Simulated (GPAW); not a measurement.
# K: near-edge structure at the K edge

K, triclinic, space group P1̄ (No. 2), with a = 4.414 Å, b = 4.419 Å, c = 8.576 Å, α = 104.8°, β = 104.5° and γ = 90.0°. GPAW gave the spectrum, with LDA and dipole transitions into the empty bands. One of the 4 atoms of the repeated cell carries a core hole, and the excited electron sits in the lowest empty state. The lines are broadened by a Gaussian of 0.9 eV full width that widens to 3.5 eV at 25 eV.

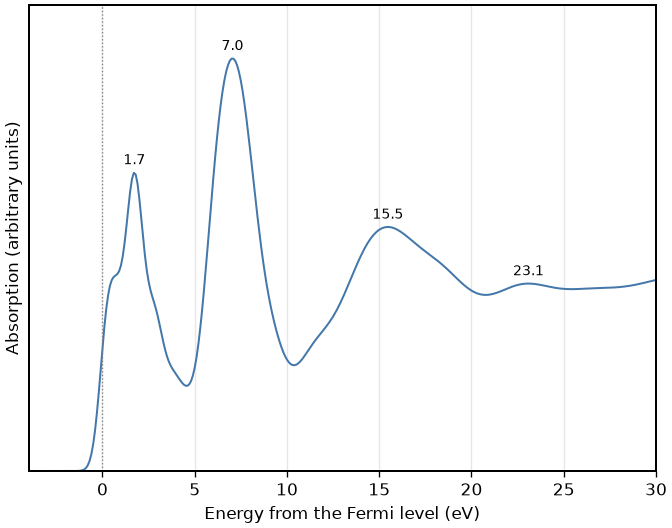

A K edge shows transitions from the 1s level into empty p states on the absorbing atom. The curve peaks 7.0 eV above the Fermi level, with others at 1.7 eV, 15.5 eV and 23.1 eV. The holes repeat every 6.2 Å, close enough that they may still act on each other. K normally takes another structure (Im3̄m).

Unless a measurement is named, the values are calculated.

Measured cost of the runs behind these results (GPAW, LDA, K, cutoff 430 eV), all on 4 MPI ranks of AMD EPYC 9R45 (Zen 5), shared host:

| run | atoms | k-mesh | spectrum's k-mesh | empty bands | core hole | wall time |
| --- | --- | --- | --- | --- | --- | --- |
| SCF | 2 | 5×5×3 | – | – | – | 4.5 s |
| core-level spectrum | 4 | 3×3×2 | 4×4×3 | 188 | XCH | 67 s |
